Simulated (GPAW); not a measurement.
# Local fields in the response of GaN

GaN in the cubic space group F4̄3m, a = 4.507 Å. The response was computed with PBE in GPAW, with local fields in the random-phase approximation (RPA), on a mesh of 16 × 16 × 16 k-points, with Lorentzian lines of 0.24 eV full width, widened afterwards by a Gaussian of 0.36 eV to dampen the ripples of the k-mesh.

An outer field makes the electrons answer unevenly within the cell, and that unevenness acts back on them. Leaving it out gives the dashed curve.

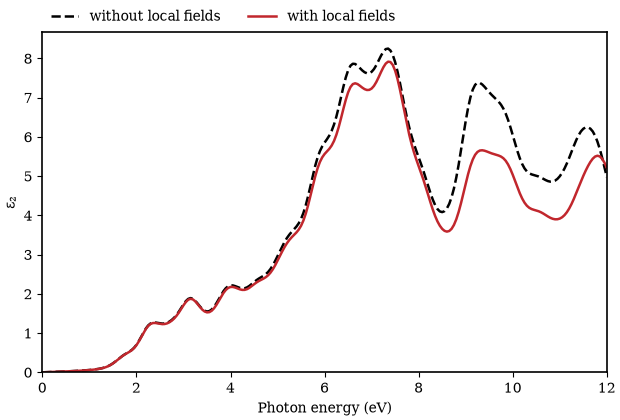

Local fields take the electrons' dielectric constant ε∞ from 5.93 to 5.65, a change of −4.7 %. Over the range shown they shrink the area under ε₂ by 10 %. The tallest peak of ε₂ stays near 7.4 eV while its height goes from 8.25 to 7.92.

Small bumps, above all near the onset, can be left over from the k-mesh. The attraction between electron and hole is left out; it would move strength to lower energies. PBE as a rule gives too small a gap, so direct absorption probably starts at a higher energy in the real crystal.

Wall times in the study that this comes from, which may hold more runs than are used here (GPAW, PBE, GaN, 2 atoms, cutoff 550 eV), all on 1 thread of Arm Neoverse V2, shared host:

| run | k-mesh | local-field cutoff | wall time |
| --- | --- | --- | --- |
| SCF | 9×9×9 | – | 4.3 s |
| states at fixed density | 16×16×16 | – | 31 s |
| dielectric function | 16×16×16 | 70 eV | 5.1 s |

Each time is that of one step. Some steps read the files of earlier runs, which need not all be listed here.
